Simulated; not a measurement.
# BN: zone-centre modes as displacements

BN (space group P6₃mc, No. 186), a = 2.555 Å and c = 4.225 Å. Drawn are three of the zone-centre modes. The arrows give direction and relative size of each atom's displacement. Modes computed with PBE by linear response, at the computed lattice constants.

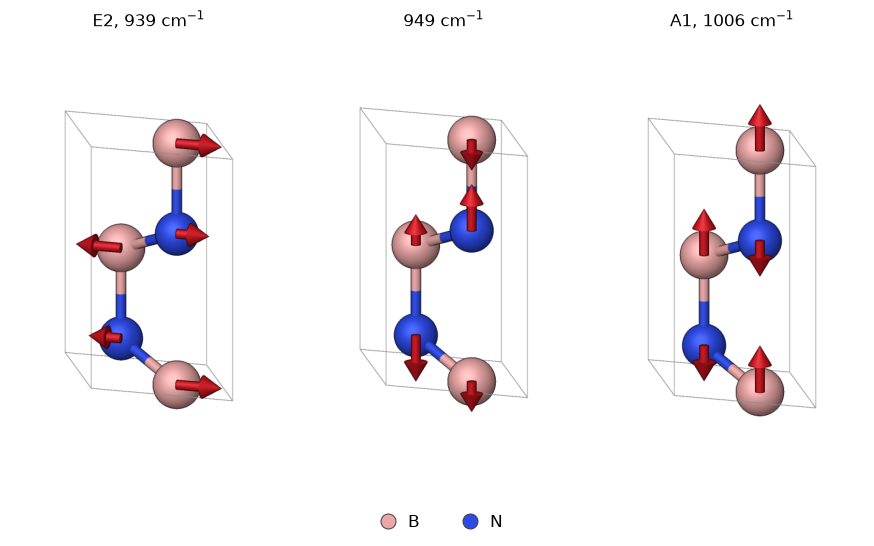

- The E2 mode at 939 cm⁻¹ is twofold, so the motion can also point elsewhere; in it B has 60 % of the kinetic energy. It absorbs no infrared light.
- The mode at 949 cm⁻¹: N has 75 % of the kinetic energy. It absorbs no infrared light.
- The A1 mode at 1006 cm⁻¹: B has 56 % of the kinetic energy. It absorbs infrared light.
- The electric field that a polar vibration sets up near the zone centre splits off a longitudinal mode at a higher frequency, which isn't drawn here.

Measured cost: 35 s on 2 threads of Arm Neoverse V2, shared host (DFPT phonons, PBE, BN, 4 atoms, k-mesh 12×12×6, cutoff 420 eV).
